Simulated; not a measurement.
# Charge state +1 of H_F in MgF2 (P4_2/mnm)

How does the lattice of MgF2 (P4_2/mnm) respond to H_F at charge +1, and which states lie at the filling edge? The model is a cell of 72 host atoms with 1 F taken out and 1 H put in.

Calculated with an electronic-structure code; plane-wave PAW DFT, PBEsol and r2SCAN; relaxation and single points of a defect supercell at fixed charge in a uniform background.

## (1) The structure

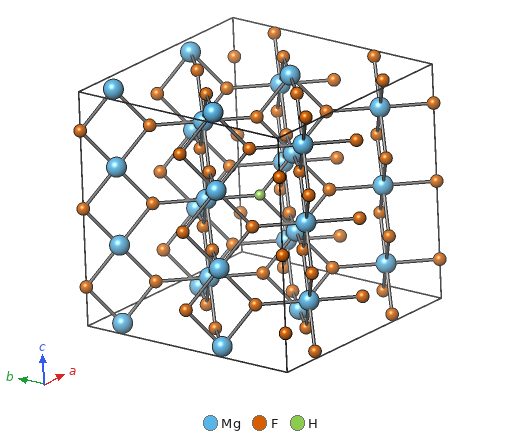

Start, viewed from a free direction; magnesium blue, fluorine orange, hydrogen green. Bonds to atoms that aren't drawn are left out. Some periodic images of atoms are drawn too.

The cell holds 72 atoms: 24 Mg, 47 F and 1 H. Its edges and angles: a = 9.279 Å, b = 9.279 Å, c = 9.191 Å, α = 90.0°, β = 90.0°, γ = 90.0°. It derives from MgF2 (space group P4_2/mnm). Nearest the centre at fractional (0.402, 0.598, 0.500): H28 at 0.00 Å, Mg25 at 1.99 Å, Mg62 at 2.00 Å, Mg68 at 2.00 Å, F48 at 2.58 Å, F29 at 2.82 Å, F15 at 2.82 Å, F35 at 2.82 Å. The cell carries charge +1.

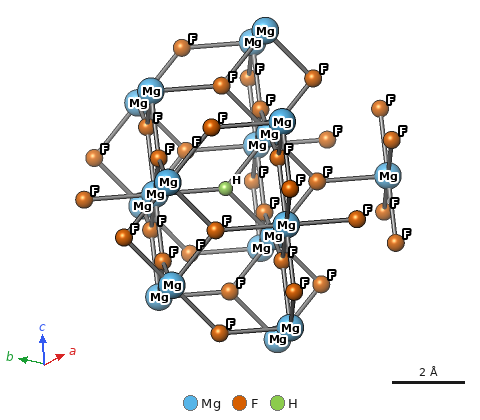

The atoms within 5 Å of the centre.

Known beforehand: the electronic dielectric constant, (2.03, 2.03, 2.06), and the static one, (5.73, 5.73, 4.84), from a response run on this crystal (DFPT, PBEsol) at that run's own cell.

The cell's shortest repeat is 9.2 Å.

The total moment is held at 1 μB.

## (2) Relaxing the atoms, PBEsol

Random displacements of about 0.05 Å break the site symmetry at the start, so that the relaxation can reach a distorted minimum if there is one. Forces are taken at one point at (¼, ¼, ¼). The cell holds 1 electron fewer than the neutral one, with a uniform background that keeps it neutral on the whole. The electron count is odd, so at least one spin is unpaired; this run locks the moment at 1 μB.

qp1_M1.relax/input.yaml reads:

```yaml
crystal:
  lattice:
    - [9.27873723, 0.0, 0.0]
    - [0.0, 9.27873723, 0.0]
    - [0.0, 0.0, 9.19092355]
  atoms:
    - { symbol: Mg, position: [0.25, 0.25, 0.16666667] }
    - { symbol: Mg, position: [0.0, 0.0, 0.0] }
    - { symbol: F, position: [0.34826869, 0.34826869, 0.0] }
    - { symbol: F, position: [0.40173131, 0.09826869, 0.16666667] }
    - { symbol: F, position: [0.15173131, 0.15173131, 0.0] }
    - { symbol: F, position: [0.09826869, 0.40173131, 0.16666667] }
    - { symbol: Mg, position: [0.25, 0.25, 0.5] }
    - { symbol: Mg, position: [0.0, 0.0, 0.33333333] }
    - { symbol: F, position: [0.34826869, 0.34826869, 0.33333333] }
    - { symbol: F, position: [0.40173131, 0.09826869, 0.5] }
    - { symbol: F, position: [0.15173131, 0.15173131, 0.33333333] }
    - { symbol: F, position: [0.09826869, 0.40173131, 0.5] }
    - { symbol: Mg, position: [0.25, 0.25, 0.83333333] }
    - { symbol: Mg, position: [0.0, 0.0, 0.66666667] }
    - { symbol: F, position: [0.34826869, 0.34826869, 0.66666667] }
    - { symbol: F, position: [0.40173131, 0.09826869, 0.83333333] }
    - { symbol: F, position: [0.15173131, 0.15173131, 0.66666667] }
    - { symbol: F, position: [0.09826869, 0.40173131, 0.83333333] }
    - { symbol: Mg, position: [0.25, 0.75, 0.16666667] }
    - { symbol: Mg, position: [0.0, 0.5, 0.0] }
    - { symbol: F, position: [0.34826869, 0.84826869, 0.0] }
    - { symbol: F, position: [0.40173131, 0.59826869, 0.16666667] }
    - { symbol: F, position: [0.15173131, 0.65173131, 0.0] }
    - { symbol: F, position: [0.09826869, 0.90173131, 0.16666667] }
    - { symbol: Mg, position: [0.25, 0.75, 0.5] }
    - { symbol: Mg, position: [0.0, 0.5, 0.33333333] }
    - { symbol: F, position: [0.34826869, 0.84826869, 0.33333333] }
    - { symbol: H, position: [0.40173131, 0.59826869, 0.5] }
    - { symbol: F, position: [0.15173131, 0.65173131, 0.33333333] }
    - { symbol: F, position: [0.09826869, 0.90173131, 0.5] }
    - { symbol: Mg, position: [0.25, 0.75, 0.83333333] }
    - { symbol: Mg, position: [0.0, 0.5, 0.66666667] }
    - { symbol: F, position: [0.34826869, 0.84826869, 0.66666667] }
    - { symbol: F, position: [0.40173131, 0.59826869, 0.83333333] }
    - { symbol: F, position: [0.15173131, 0.65173131, 0.66666667] }
    - { symbol: F, position: [0.09826869, 0.90173131, 0.83333333] }
    - { symbol: Mg, position: [0.75, 0.25, 0.16666667] }
    - { symbol: Mg, position: [0.5, 0.0, 0.0] }
    - { symbol: F, position: [0.84826869, 0.34826869, 0.0] }
    - { symbol: F, position: [0.90173131, 0.09826869, 0.16666667] }
    - { symbol: F, position: [0.65173131, 0.15173131, 0.0] }
    - { symbol: F, position: [0.59826869, 0.40173131, 0.16666667] }
    - { symbol: Mg, position: [0.75, 0.25, 0.5] }
    - { symbol: Mg, position: [0.5, 0.0, 0.33333333] }
    - { symbol: F, position: [0.84826869, 0.34826869, 0.33333333] }
    - { symbol: F, position: [0.90173131, 0.09826869, 0.5] }
    - { symbol: F, position: [0.65173131, 0.15173131, 0.33333333] }
    - { symbol: F, position: [0.59826869, 0.40173131, 0.5] }
    - { symbol: Mg, position: [0.75, 0.25, 0.83333333] }
    - { symbol: Mg, position: [0.5, 0.0, 0.66666667] }
    - { symbol: F, position: [0.84826869, 0.34826869, 0.66666667] }
    - { symbol: F, position: [0.90173131, 0.09826869, 0.83333333] }
    - { symbol: F, position: [0.65173131, 0.15173131, 0.66666667] }
    - { symbol: F, position: [0.59826869, 0.40173131, 0.83333333] }
    - { symbol: Mg, position: [0.75, 0.75, 0.16666667] }
    - { symbol: Mg, position: [0.5, 0.5, 0.0] }
    - { symbol: F, position: [0.84826869, 0.84826869, 0.0] }
    - { symbol: F, position: [0.90173131, 0.59826869, 0.16666667] }
    - { symbol: F, position: [0.65173131, 0.65173131, 0.0] }
    - { symbol: F, position: [0.59826869, 0.90173131, 0.16666667] }
    - { symbol: Mg, position: [0.75, 0.75, 0.5] }
    - { symbol: Mg, position: [0.5, 0.5, 0.33333333] }
    - { symbol: F, position: [0.84826869, 0.84826869, 0.33333333] }
    - { symbol: F, position: [0.90173131, 0.59826869, 0.5] }
    - { symbol: F, position: [0.65173131, 0.65173131, 0.33333333] }
    - { symbol: F, position: [0.59826869, 0.90173131, 0.5] }
    - { symbol: Mg, position: [0.75, 0.75, 0.83333333] }
    - { symbol: Mg, position: [0.5, 0.5, 0.66666667] }
    - { symbol: F, position: [0.84826869, 0.84826869, 0.66666667] }
    - { symbol: F, position: [0.90173131, 0.59826869, 0.83333333] }
    - { symbol: F, position: [0.65173131, 0.65173131, 0.66666667] }
    - { symbol: F, position: [0.59826869, 0.90173131, 0.83333333] }
  host:
    repeats: [2, 2, 3]
    atoms:
      - { symbol: Mg, position: [0.5, 0.5, 0.5] }
      - { symbol: Mg, position: [0.0, 0.0, 0.0] }
      - { symbol: F, position: [0.69653738, 0.69653738, 0.0] }
      - { symbol: F, position: [0.80346262, 0.19653738, 0.5] }
      - { symbol: F, position: [0.30346262, 0.30346262, 0.0] }
      - { symbol: F, position: [0.19653738, 0.80346262, 0.5] }
total_charge: 1
basis:
  ecutwfc: 420
  xc_grid: 2
hamiltonian:
  xc: pbesol
  pseudopotentials: { kind: paw, paw: { folder: soft_1 }, xc_functional: pbe }
kpoints:
  mp_grid: { grid: [1, 1, 1], shift: [0.25, 0.25, 0.25] }
magnetization:
  spin_polarized: true
  initial_magnetization: 1
  spin_locking: { lock_magnetization: hard }
scf:
  occupations: { method: fixed }
  max_iter: 60
output:
  forces: true
  charged_corrections:
    epsilon: [2.03, 2.03, 2.06]
    static_epsilon: [5.73, 5.73, 4.84]
    defect_position: [0.401731, 0.598269, 0.5]
relax:
  f_tol: 0.02
  max_steps: 80
  random_displacement: { amplitude: 0.05, seed: 6462 }
checkpoint:
  write: "../qp1_M1.relax.run"
  compress: false
  write_wavefunctions: true
  write_every: 100000
```

The run is started by

```bash
> dft run input.yaml --threads 4 --pin off --max-ram 7536MiB --backend cpu --events-out ev --progress --plain --runs-dir out
```

Numbers of over 12 decimals in the logs are rounded to 6 here.

What it wrote:

```text
[... repeated set-up lines and file paths are left out, and long positions are rounded to six places ...]
Engine: dft, aarch64-unknown-linux-gnu
Pseudopotentials: kind: paw
Pseudopotential: Mg, paw, valence charge 10, recommended cutoff 420 eV (normal), soft_1/Mg.paw
Pseudopotential: F, paw, valence charge 7, recommended cutoff 420 eV (normal), soft_1/F.paw
Pseudopotential: H, paw, valence charge 1, recommended cutoff 420 eV (normal), soft_1/H.paw
Functional definition: PBEsol
  exchange = pbesol_x
  correlation = pbesol_c
Crystal: 72 atoms, lattice volume = 791.292 Å³
Basis set: ecut = 420 eV, 15483 PW (Γ), exchange–correlation on 128×128×128 points (8 copies of the dense FFT grid, shifted against one another)
Bands: 357, of which v1, the nominal top of the filled ones, is band 285 counted from 1 (284 counted from 0)
Symmetry: 1 space group operations
k-points: 1
Non-local potential: Mg, projectors of the file, l = 0: 3, l = 1: 2, l = 2: 1
Non-local potential: F, projectors of the file, l = 0: 2, l = 1: 2, l = 2: 1
Non-local potential: H, projectors of the file, l = 0: 2, l = 1: 1
PAW form: soft (Blöchl's): semilocal exchange-correlation on the pseudo side does not see the compensation charge
PAW frozen core: Mg, regenerated for the run's functional, and the local potential with it (the file was generated under x = pbe(κ = 0.804, μ = 0.219515), c = pbe(β = 0.066725))
PAW frozen core: F, regenerated for the run's functional, and the local potential with it (the file was generated under x = pbe(κ = 0.804, μ = 0.219515), c = pbe(β = 0.066725))
PAW one-centre angular grid: Mg, 110 points (default); XC on 64 Gauss nodes
PAW one-centre angular grid: F, 110 points (default); XC on 64 Gauss nodes
PAW one-centre angular grid: H, 110 points (default); XC on 64 Gauss nodes
Initial density: superposition of atomic densities (chi_scale 0.1, normalization cell, long waves kept (reshape's long-wave potential 0.44 eV rms))
Starting moments: Σ|m| = 1 μB on 72 of 72 sites
Initial wavefunctions: pseudopotential atomic-orbital guess
Functional: x = pbesol(κ = 0.804, μ = 0.123457), c = pbesol(β = 0.046)
SCF iter   1: F=—  HF=-83674.387377 eV  |F-HF|=—  |Δ(HF+E_count)|=         —  Δρ=6.17e-2 (↑5.86e-2 ↓6.17e-2)  dr2=8.18e1  dr2_m=1.27e-1  M=1.000 μB ∫|m|=1.049 μB  β_m=0.30  ethr=3.10e-3  ⟨swp⟩=5.0  Hψ=2116  notcnv=0  defer=138
preconditioner: auto → Resta (q_TF=auto, 2.582 Å⁻¹)  ε∞=3.0  [insulator: Δε(μ)=0.157 eV  Ē_g=18.063 eV  n_scr=250 (ndim 8)  ℏωp=25.6 eV  f_vac=0.003  ε∞_Penn≈3.0]
spin=Collinear: Resta preconditioning applied to the charge; magnetization (m = ρ↑ − ρ↓) channel mixes plain (no charge-response kernel on spin).
SCF iter   2: F=—  HF=-83655.611440 eV  |F-HF|=—  |Δ(HF+E_count)|=    1.88e1  Δρ=3.66e-2 (↑3.46e-2 ↓3.66e-2)  dr2=3.34e1  dr2_m=4.51e-2  M=1.000 μB ∫|m|=1.049 μB  β_m=0.50  ethr=3.10e-3  ⟨swp⟩=2.5  Hψ=1294  notcnv=0  defer=136
SCF iter   3: F=—  HF=-83646.987059 eV  |F-HF|=—  |Δ(HF+E_count)|=    8.62e0  Δρ=1.70e-2 (↑1.08e-2 ↓1.70e-2)  dr2=6.19e0  dr2_m=3.30e-1  M=1.000 μB ∫|m|=1.151 μB  β_m=0.58  ethr=3.10e-3  ⟨swp⟩=2.5  Hψ=1298  notcnv=0  defer=140
SCF iter   4: F=—  HF=-83645.899609 eV  |F-HF|=—  |Δ(HF+E_count)|=    1.09e0  Δρ=6.25e-3 (↑5.65e-3 ↓6.25e-3)  dr2=1.19e0  dr2_m=5.21e-2  M=1.000 μB ∫|m|=1.086 μB  β_m=0.72  ethr=1.09e-3  ⟨swp⟩=2.5  Hψ=1056  notcnv=0  defer=139
SCF iter   5: F=—  HF=-83645.910472 eV  |F-HF|=—  |Δ(HF+E_count)|=   1.09e-2  Δρ=2.38e-2 (↑2.65e-3 ↓2.38e-2)  dr2=6.83e0  dr2_m=9.26e-1  M=1.000 μB ∫|m|=1.170 μB  β_m=0.54  ethr=2.10e-4  ⟨swp⟩=3.0  Hψ=965  notcnv=0  defer=141  recentre
SCF iter   6: F=—  HF=-83645.699447 eV  |F-HF|=—  |Δ(HF+E_count)|=   2.11e-1  Δρ=3.36e-3 (↑1.96e-3 ↓3.36e-3)  dr2=2.00e-1  dr2_m=1.10e-2  M=1.000 μB ∫|m|=1.066 μB  β_m=0.57  ethr=2.10e-4  ⟨swp⟩=3.0  Hψ=878  notcnv=0  defer=141
SCF iter   7: F=—  HF=-83645.696478 eV  |F-HF|=—  |Δ(HF+E_count)|=   2.97e-3  Δρ=2.41e-3 (↑6.96e-4 ↓2.41e-3)  dr2=4.88e-2  dr2_m=9.94e-3  M=1.000 μB ∫|m|=1.061 μB  β_m=0.68  ethr=3.51e-5  ⟨swp⟩=2.0  Hψ=918  notcnv=0  defer=141
SCF iter   8: F=—  HF=-83645.702496 eV  |F-HF|=—  |Δ(HF+E_count)|=   6.02e-3  Δρ=2.35e-3 (↑4.36e-4 ↓2.35e-3)  dr2=9.88e-2  dr2_m=9.42e-3  M=1.000 μB ∫|m|=1.065 μB  β_m=0.62  ethr=8.58e-6  ⟨swp⟩=3.0  Hψ=773  notcnv=0  defer=141
SCF iter   9: F=—  HF=-83645.698897 eV  |F-HF|=—  |Δ(HF+E_count)|=   3.60e-3  Δρ=1.43e-3 (↑1.91e-4 ↓1.43e-3)  dr2=1.82e-2  dr2_m=3.47e-3  M=1.000 μB ∫|m|=1.059 μB  β_m=0.59  ethr=8.58e-6  ⟨swp⟩=3.0  Hψ=733  notcnv=0  defer=141
SCF iter  10: F=—  HF=-83645.696777 eV  |F-HF|=—  |Δ(HF+E_count)|=   2.12e-3  Δρ=8.39e-4 (↑8.43e-5 ↓8.39e-4)  dr2=7.45e-3  dr2_m=1.29e-3  M=1.000 μB ∫|m|=1.059 μB  β_m=0.58  ethr=3.20e-6  ⟨swp⟩=2.0  Hψ=966  notcnv=0  defer=141
SCF iter  11: F=—  HF=-83645.697661 eV  |F-HF|=—  |Δ(HF+E_count)|=   8.84e-4  Δρ=5.71e-4 (↑4.49e-5 ↓5.71e-4)  dr2=3.30e-3  dr2_m=6.03e-4  M=1.000 μB ∫|m|=1.058 μB  β_m=0.62  ethr=1.31e-6  ⟨swp⟩=1.5  Hψ=793  notcnv=0  defer=138
SCF iter  12: F=—  HF=-83645.696888 eV  |F-HF|=—  |Δ(HF+E_count)|=   7.73e-4  Δρ=1.51e-4 (↑4.48e-5 ↓1.51e-4)  dr2=3.21e-4  dr2_m=4.23e-5  M=1.000 μB ∫|m|=1.059 μB  β_m=0.61  ethr=5.80e-7  ⟨swp⟩=2.0  Hψ=869  notcnv=0  defer=141
[...]
relax step   4: F+E_penalty+E_count = -83647.47603163 eV  Δ(F+E_penalty+E_count) = -1.630e-1 eV  max|allowed force component| = 1.612e-1 eV/Å  Δτ_max = 0.1803 Å  (6 SCF iters, dr2 threshold 1.00e-4 eV, accepted)
relax step   5: F+E_penalty+E_count = -83647.52118148 eV  Δ(F+E_penalty+E_count) = -4.515e-2 eV  max|allowed force component| = 1.230e-1 eV/Å  Δτ_max = 0.1951 Å  (8 SCF iters, dr2 threshold 1.62e-6 eV, accepted)
relax step   6: F+E_penalty+E_count = -83647.55278006 eV  Δ(F+E_penalty+E_count) = -3.160e-2 eV  max|allowed force component| = 6.732e-2 eV/Å  Δτ_max = 0.1951 Å  (8 SCF iters, dr2 threshold 9.45e-7 eV, accepted)
relax step   7: F+E_penalty+E_count = -83647.56117906 eV  Δ(F+E_penalty+E_count) = -8.399e-3 eV  max|allowed force component| = 4.179e-2 eV/Å  Δτ_max = 0.1953 Å  (8 SCF iters, dr2 threshold 1.36e-6 eV, accepted)
relax step   8: F+E_penalty+E_count = -83647.56326302 eV  Δ(F+E_penalty+E_count) = -2.084e-3 eV  max|allowed force component| = 1.221e-2 eV/Å  Δτ_max = 0.0394 Å  (6 SCF iters, dr2 threshold 5.23e-7 eV, accepted)
[...]
relax step   9: F+E_penalty+E_count = -83647.56326310 eV  Δ(F+E_penalty+E_count) = -7.618e-8 eV  max|allowed force component| = 1.223e-2 eV/Å  Δτ_max = 0.0000 Å  (3 SCF iters, accepted)
NSCF: frozen V_eff on 1 k-points
the band table was solved once a step of the walk had ended and its energy, with any forces and stress, was formed, with the checks that follow a solve (2925 applications of the Hamiltonian). They found nothing against the state; [...]
SCF converged after 3 iterations
Magnetization: 1.0000 μB (285.0000 up, 284.0000 down)
Absolute magnetization: 1.0359 μB (∫|ρ↑−ρ↓|, with the PAW one-centre terms)
Spin contamination: 0.0016 ħ² per cell (⟨S²⟩ above its minimum at these occupations)
Per-site moments (μB) at R_I (Å): [(0.000261615, 0.819611), (9.608446022531924e-6, 0.819457), (0.000220933, 0.819643), [... 69 left out ...]
Free energy (F): -83647.563263 eV
Harris-Foulkes:  -83647.563263 eV  (|F-HF|=1.56e-8)
Internal energy: -83647.563263 eV  (E = F + TS)
E sigma→0 (E₀):  -83647.563263 eV
Fermi energy:    2.679227 (↑ 2.679227, ↓ 2.080719) eV
--- Per-component energies (eV) ---
  E_band       = -9888.631974
  E_kinetic    = 11051.345917
  E_local      = -66459.897881  (includes V_loc(G=0)·N_el)
  E_nonlocal   = 8798.700626
  E_hartree    = 23312.612601
  E_xc         = -4231.696887
  E_vxc        = -5465.882572  (∫ρ·V_xc dr)
  E_paw        = -16275.467914  (= ΣΔE_a)
  E_vpaw       = -4438.155572  (= ΣTr[D̂ρ^β])
  E_aug_tail   = 0.028772  (compensation charges beyond the density's cutoff)
  E_ewald      = -39846.595999
  E_core_change = 3.407501  (= ΣΔE_core)
  E_smearing   = -0.000000  (= −TS)
  E_closure    = -0.000000  (closes the sum)
  E_deformation_potential = 12.757435  (in the stress; not in F)
  Σ components = -83647.563263   (vs F -83647.563263, Δ=0.00e0)
--- Forces (eV/Å), atoms counted from 1 ---
  atom   1  Mg    -0.00100070     0.00035771    -0.00008840
  atom   2  Mg    -0.00303075     0.00282063    -0.00043569
  [... 12 atoms left out ...]
  atom  15  F      0.00404758    -0.00250948    -0.00175466
  [... 9 atoms left out ...]
  atom  25  Mg    -0.01222761     0.00993930     0.00099955
  [... 2 atoms left out ...]
  atom  28  H     -0.00739812     0.00737261    -0.00049640
  atom  29  F     -0.00187698     0.00231697    -0.00006152
  [... 3 atoms left out ...]
  atom  33  F     -0.00092561    -0.00047335    -0.00003660
  [... 1 atom left out ...]
  atom  35  F     -0.00117095     0.00243252    -0.00221310
  [... 12 atoms left out ...]
  atom  48  F      0.00018665     0.00063931    -0.00010942
  [... 13 atoms left out ...]
  atom  62  Mg     0.00839240    -0.00242976    -0.01099600
  [... 5 atoms left out ...]
  atom  68  Mg     0.00669860    -0.00372346     0.01110922
  [... 2 atoms left out ...]
  atom  71  F      0.00005888     0.00123627     0.00180365
  [... 1 atom left out ...]
  max |Σ_I F_I| component: 4.33e-5 eV/Å
--- Charged-cell corrections in eV (Makov–Payne, q = +1.000 e, ε = [5.730, 5.730, 4.840]) ---
  F (periodic)     = -83647.563263  (uncorrected; the corrections below are reported, never added to it)
  E_corr1          = +0.406973  (monopole, q²α_M/2ε̄L, of the cell on which ε is isotropic)
  F Makov-Payne    = -83647.156290  (F + E_corr1; no measured alignment; for a localised charge, not one spread in a band: unchecked)
  no potential alignment in this run, which stands beside a crystal: run the host's input off dft write-host-input, and read the two finished runs by dft place-levels (neither reads a slab, a wire or a sheet, whose cell leaves a vacuum)
--- Band table (eV) ---
  k-point 0 ↑: bands = ["-68.7604", "-68.7598", "-68.6698", "-68.3273", [... 349 left out ...] "17.7291", "17.7577", "17.7767", "17.8144"]
  k-point 0 ↓: bands = ["-68.7590", "-68.7583", "-68.6681", "-68.3273", [... 349 left out ...] "17.7416", "17.7684", "17.8028", "17.8253"]
--- Relaxed structure (9 steps of the walk, 9 accepted, 0 SCFs on fresh bases) ---
  F+E_penalty+E_count = -83647.56326310 eV   max|allowed force component| = 1.223e-2 eV/Å
  atoms:
    - { symbol: Mg, position: [0.249276, 0.250732, 0.165884] }
    - { symbol: Mg, position: [0.004433, -0.003598, -4.992665180505717e-5] }
    [... 12 atoms left out ...]
    - { symbol: F, position: [0.350389, 0.353553, 0.663445] }
    [... 9 atoms left out ...]
    - { symbol: Mg, position: [0.234468, 0.770365, 0.499945] }
    [... 2 atoms left out ...]
    - { symbol: H, position: [0.328070, 0.537142, 0.500302] }
    - { symbol: F, position: [0.158389, 0.650336, 0.339715] }
    [... 3 atoms left out ...]
    - { symbol: F, position: [0.352880, 0.842373, 0.660930] }
    [... 1 atom left out ...]
    - { symbol: F, position: [0.158366, 0.650351, 0.660224] }
    [... 12 atoms left out ...]
    - { symbol: F, position: [0.591649, 0.410928, 0.499955] }
    [... 13 atoms left out ...]
    - { symbol: Mg, position: [0.514170, 0.488223, 0.318726] }
    [... 5 atoms left out ...]
    - { symbol: Mg, position: [0.514225, 0.488232, 0.681206] }
    [... 2 atoms left out ...]
    - { symbol: F, position: [0.646454, 0.651931, 0.663642] }
    [... 1 atom left out ...]
```

Elapsed: 7 min, on 4 threads of Arm Neoverse N1, shared host; peak memory 3.1 GiB; 28 min of CPU time.

(Part 1 of 2 ends here.)

[Logs are printed without paths, hosts, clocks, repeated set-up lines and the standing remarks that a program may print on its own settings, such as how far it seeks lower states.]

[Hosts, paths, dates, database ids (printed as entryN), source tags and the programs' standing remarks are cut or masked in the printed files.]

[A defect's name tells the site on which it was built; relaxed atoms can leave that site.]

[For some hosts the program warned that the k-mesh of the response run may be too coarse for force constants and the static dielectric constant; such warnings are not shown here.]
